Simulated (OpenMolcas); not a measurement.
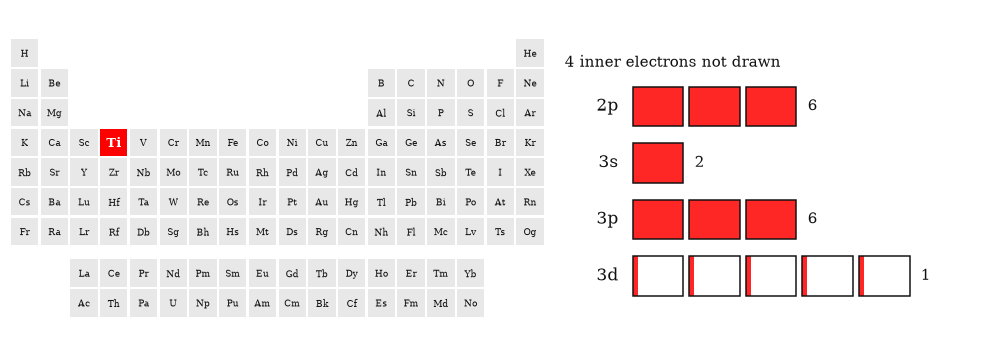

Fig. 1: Left, the place of titanium in the periodic table; right, the outer shells of the leading configuration of the lowest level: a box for each of the 2l + 1 orbitals, shaded by the share of the shell that is filled, with the electron count at the right.

**Multiconfigurational calculation, with input and output: Ti³⁺**

- system: Ti³⁺, among 6 point charges of −2 e at 2 Å, octahedron (Oh), whose field is part of the energies.
- method: state-averaged CASSCF, active space 1 electron in the shell 3d, basis ANO-RCC-VDZP, DKH2 scalar Hamiltonian, spin-orbit coupling by RASSI with atomic mean-field integrals (OpenMolcas)

### Input
```
&GATEWAY
Coord
1

Ti 0.0 0.0 0.0
Basis=ANO-RCC-VDZP
Group=XYZ
NoMove
AngMom=0.0 0.0 0.0
AMFI
XField
3 Angstrom 0
2.000000 0.000000 0.000000 -2.000000
0.000000 2.000000 0.000000 -2.000000
0.000000 0.000000 2.000000 -2.000000
&SEWARD
&RASSCF
FileOrb=start.orb
Symmetry=1
Spin=2
nActEl=1 0 0
Inactive=3 6
Ras2=5 0
CIRoot=5 5 1
SDav=5
CIMx=300
Iter=120 100
PrWF=0.3
OrbListing=Nothing
MaxOrb=0
>>> COPY $Project.JobIph JOB001
&RASSI
NrOfJobIphs=1 5
1 2 3 4 5
IphNames
JOB001
EJob
SpinOrbit
DIPRint=1.0
SOCoupling=1000.0
Subsets=2
Property=9
'ANGMOM' 1 'ANGMOM' 2 'ANGMOM' 3 'MLTPL  1' 1 'MLTPL  1' 2 'MLTPL  1' 3
'AMFI' 1 'AMFI' 2 'AMFI' 3
SOProperty=3
'ANGMOM' 1 'ANGMOM' 2 'ANGMOM' 3
```

The file start.orb holds starting orbitals from an earlier step. A driver script formed the levels outside the program, from RASSI's spin-orbit matrix and the active-space energies, averaged over the components of each term or state.

Hardware: 1 CPU thread, shared host.

Run as:
```bash
OMP_NUM_THREADS=1 MOLCAS_MEM=1689 MOLCAS_PROJECT=a pymolcas a.inp > a.log  # once for each step of the input, in one work folder
```

### Log (extracts)
```
--- SEWARD ---
Basis set label: TI.ANO-RCC...5S4P2D1F.

      Electronic valence basis set:
      ------------------
      Associated Effective Charge  22.000000 au
      Associated Actual Charge     22.000000 au
      Nuclear Model: Point charge

      Shell  nPrim  nBasis  Cartesian Spherical Contaminant
         s      21       5        X
         p      15       4        X
         d      10       2                 X
         f       6       1                 X
                  Relativistic Douglas-Kroll-Hess integrals:
                    - DKH order of Hamiltonian: 2
                    - DKH order of Properties : 0
                  Atomic mean-field integrals
--- RASSCF ---
Wave function specifications:
      -----------------------------

      Number of closed shell electrons          18
      Number of electrons in active shells       1
      Max number of holes in RAS1 space          0
      Max nr of electrons in RAS3 space          0
      Number of inactive orbitals                9
      Number of active orbitals                  5
      Number of secondary orbitals              20
      Spin quantum number                      0.5
      State symmetry                             1
Orbital specifications:
      -----------------------

      Symmetry species                           1   2
                                                ag  au
      Frozen orbitals                            0   0
      Inactive orbitals                          3   6
      Active orbitals                            5   0
      RAS1 orbitals                              0   0
      RAS2 orbitals                              5   0
      RAS3 orbitals                              0   0
      Secondary orbitals                         7  13
      Deleted orbitals                           0   0
      Number of basis functions                 15  19
      Number of CSFs                             5
      Number of root(s) required                 5
      Iter CI   SX   CI       RASSCF       Energy    max ROT     max BLB   max BLB  Level Ln srch  Step   QN
          iter iter root      energy       change     param      element    value   shift minimum  type update
 Nr of preliminary CI iterations:   1
        1   1    6    0  -860.53443387    0.00E+00  -1.97E-01*   4  10 2 -2.35E-01*  0.47   0.00    SX    NO
        2   1    5    0  -860.60619399   -7.18E-02*  3.82E-02    6  12 2  4.05E-02*  0.56   0.00    SX    NO
        3   1    5    0  -860.60842040   -2.23E-03*  1.30E-02    6  12 2  9.04E-03*  0.57   0.00    SX    NO
        4   1    4    0  -860.60865511   -2.35E-04*  3.97E-03    6  12 2  3.27E-03*  0.57   0.00    SX    NO
        5   1    4    0  -860.60868317   -2.81E-05* -2.15E-03    5  11 2  1.11E-03*  0.57   1.55    LS   YES
        6   1    4    0  -860.60868717   -4.00E-06* -3.30E-04    4   7 2 -2.35E-04*  0.57   1.01    QN   YES
        7   1    4    0  -860.60868733   -1.57E-07* -1.57E-04    4   7 2 -8.47E-05   0.57   1.47    LS   YES
        8   1    3    0  -860.60868735   -1.82E-08*  1.14E-05    2  11 2 -1.83E-05   0.57   1.00    QN   YES
        9   1    3    0  -860.60868735   -2.83E-10  -1.79E-06    3  10 1 -3.05E-06   0.57   1.16    QN   YES
      Convergence after  9 iterations
       10   1    3    0  -860.60868735   -1.34E-11  -1.79E-06    1  10 2  4.81E-07   0.57   1.16    QN   YES
      Natural orbitals and occupation numbers for root  1
      sym 1:   1.000000   0.000000   0.000000   0.000000   0.000000
      Natural orbitals and occupation numbers for root  2
      sym 1:   0.000000   0.000000   0.000000   1.000000  -0.000000
      Natural orbitals and occupation numbers for root  3
      sym 1:   0.000000   1.000000   0.000000  -0.000000  -0.000000
::    RASSCF root number  1 Total energy:   -860.62263140
::    RASSCF root number  2 Total energy:   -860.62263140
::    RASSCF root number  3 Total energy:   -860.62263140
::    RASSCF root number  4 Total energy:   -860.58777128
::    RASSCF root number  5 Total energy:   -860.58777128
--- RASSI ---
SPIN-FREE ENERGIES:
  (Shifted by EMIN (a.u.) =       -860.6226313984)

 SF State       Relative EMIN(au)   Rel lowest level(eV)    D:o, cm**(-1)      L_eff

     1             0.0000000000        0.0000000000              0.0000         2.0
     2             0.0000000000        0.0000000000              0.0000         2.0
     3             0.0000000000        0.0000000000              0.0000         2.0
     4             0.0348601205        0.9485922033           7650.9121         2.0
     5             0.0348601205        0.9485922033           7650.9121         2.0
     Dipole printing threshold changed to   1.00000000E+00
Eigenvalues of complex Hamiltonian:
   -----------------------------------
  (Shifted by EMIN (a.u.) =       -860.6226313984)

 SO State       Relative EMIN(au)   Rel lowest level(eV)    D:o, cm**(-1)     J-value

     1            -0.0003441766        0.0000000000              0.0000         1.7
     2            -0.0003441766        0.0000000000              0.0000         1.7
     3            -0.0003441766        0.0000000000              0.0000         1.3
     4            -0.0003441766        0.0000000000              0.0000         1.2
     5             0.0006484439        0.0270105797            217.8550         2.0
     6             0.0006484439        0.0270105797            217.8550         2.0
     7             0.0348800752        0.9585007201           7730.8297         2.1
     8             0.0348800752        0.9585007201           7730.8297         2.1
     9             0.0348800752        0.9585007201           7730.8297         1.2
    10             0.0348800752        0.9585007201           7730.8297         1.2
Weights of the five most important spin-orbit-free states for each spin-orbit state.

 SO State  Total energy (au)           Spin-free states, spin, and weights
 -------------------------------------------------------------------------------------------------------
    1        -0.000344       3 0.5  0.6663    2 0.5  0.1666    1 0.5  0.1665    5 0.5  0.0004    4 0.5  0.0001
    2        -0.000344       3 0.5  0.6573    2 0.5  0.2002    1 0.5  0.1419    5 0.5  0.0004    4 0.5  0.0001
    3        -0.000344       1 0.5  0.4999    2 0.5  0.4995    4 0.5  0.0004    5 0.5  0.0001    3 0.5  0.0000
    4        -0.000344       1 0.5  0.5243    2 0.5  0.4662    3 0.5  0.0089    4 0.5  0.0004    5 0.5  0.0001
    5         0.000648       1 0.5  0.3333    3 0.5  0.3333    2 0.5  0.3333    4 0.5  0.0000    5 0.5  0.0000
    6         0.000648       2 0.5  0.3333    1 0.5  0.3333    3 0.5  0.3333    5 0.5  0.0000    4 0.5  0.0000
    7         0.034880       5 0.5  0.9994    2 0.5  0.0003    3 0.5  0.0003    1 0.5  0.0000    4 0.5  0.0000
    8         0.034880       5 0.5  0.9994    2 0.5  0.0003    3 0.5  0.0003    1 0.5  0.0000    4 0.5  0.0000
    9         0.034880       4 0.5  0.9994    1 0.5  0.0004    3 0.5  0.0001    2 0.5  0.0001    5 0.5  0.0000
   10         0.034880       4 0.5  0.9994    1 0.5  0.0004    3 0.5  0.0001    2 0.5  0.0001    5 0.5  0.0000
 -------------------------------------------------------------------------------------------------------
```

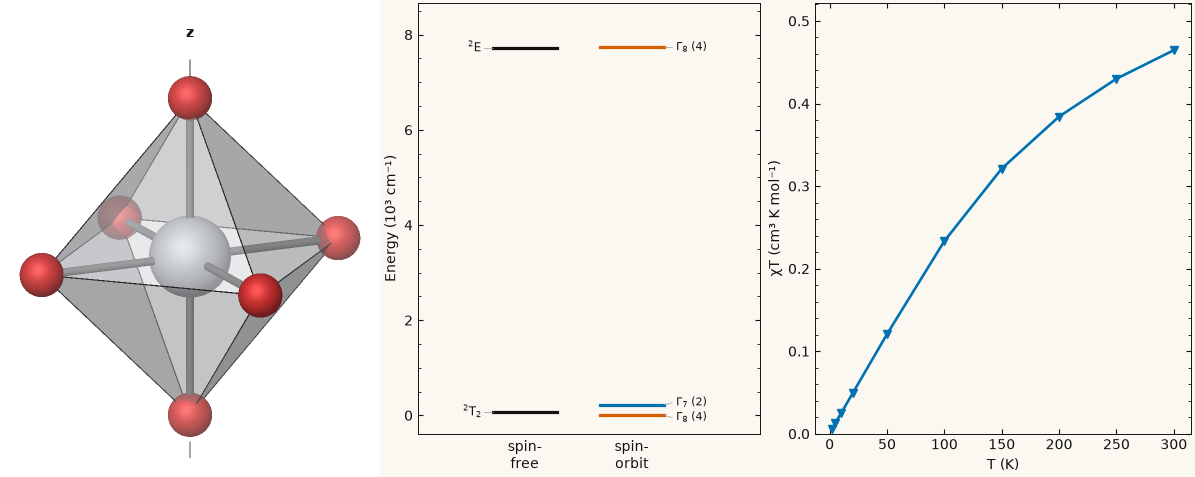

Fig. 2: Ti³⁺ (3d) among 6 point charges of −2 e at 2 Å, arranged as: octahedron (Oh), with its levels and susceptibility. Labels give the representation in O, Td, D4 or D3 as the site allows (double group for half-integer spin) where it could be assigned and, in brackets, the degeneracy; spin-free states, where drawn, share the zero of the spin-orbit levels. Powder susceptibility by Van Vleck's formula. The ground level is Γ₈, 4-fold degenerate, 100 % from states of spin multiplicity 2. The next level lies at 218 cm⁻¹ (Γ₇). The lowest spin-free state is ²T₂, from the free-ion D term; of the same spin there follows at 7,650 cm⁻¹ (²E) above it. A ligand-field fit to the spin-free states gives |10Dq| = 7,650 cm⁻¹. χT is 0.00588 cm³ K mol⁻¹ at 2 K and 0.465 at 300 K, an effective moment of 1.93 μB.

### Key numbers

| quantity | value |
| --- | --- |
| outcome | converged |
| energy of the lowest spin-free term | −860.62263 hartree |
| energy of the lowest spin-orbit level | −860.62298 hartree |
| largest spread among components of a term | 0.0 cm⁻¹ |
| wall time | 1.5 s |

### Notes

Caveats: point charges lack covalency, field too small at true ligand charges.
